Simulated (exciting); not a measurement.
# The N K edge of Li₂HfN₂: the core exciton

Li₂HfN₂ in the trigonal space group P3̄m1; a = 3.237 Å and c = 5.424 Å. The absorbing N atom has four Li at 2.07 to 2.15 Å and three Hf at 2.22 Å as nearest neighbours. The N K edge comes from the Bethe–Salpeter equation on LDA bands in exciting, an all-electron program, with 24 empty bands on 5 × 5 × 2 k-points and a Lorentzian half width of 0.45 eV. The curves differ in how much of the interaction between the excited electron and the core hole they keep.

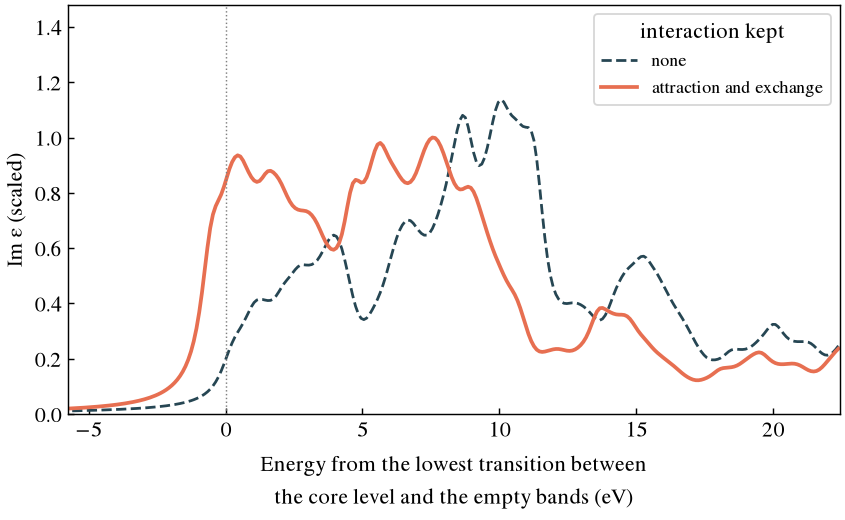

Of the absorption drawn, the part below 3 eV rises from 12 to 29 %: the attraction between the electron and the hole moves weight down. The first bright line lies 0.6 eV below the plot's zero: there the electron is bound to the core hole, though the broadening merges the line with its neighbours. On 50 k-points such energies aren't converged. Leaving out the exchange part of the interaction changes the curve by at most 8 % of its height. With 50 k-points the small features at higher energy aren't all real. Absolute edge energies aren't given, since Kohn–Sham levels miss them by far. The structure is taken as given: this run doesn't tell whether it is the form that the compound takes at room conditions.

Unless a measurement is named, the values are calculated.

Wall times in the study that this comes from, which may hold more runs than are used here (exciting, LDA, LAPW, Li2HfN2, 5 atoms), on shared hosts:

| run | k-mesh | empty bands | hardware | runs | wall time |
| --- | --- | --- | --- | --- | --- |
| SCF | 5×5×3 | – | 4 MPI ranks of Intel Xeon at 2.50GHz (Skylake/Cascade Lake) | 2 | 1.9 min each |
| core-level BSE | 5×5×2 | 24 | 4 MPI ranks of Intel Xeon at 2.50GHz (Skylake/Cascade Lake) | 1 | 18 min |
| independent-particle core spectrum, from stored matrix elements | 5×5×2 | 24 | 4 threads of Intel Xeon at 2.50GHz (Skylake/Cascade Lake) | 1 | 4.5 s |
| core-level BSE without exchange, from stored matrix elements | 5×5×2 | 24 | 4 threads of Intel Xeon at 2.50GHz (Skylake/Cascade Lake) | 1 | 34 s |

Each time is that of one step. Some steps read the files of earlier runs, which need not all be listed here.
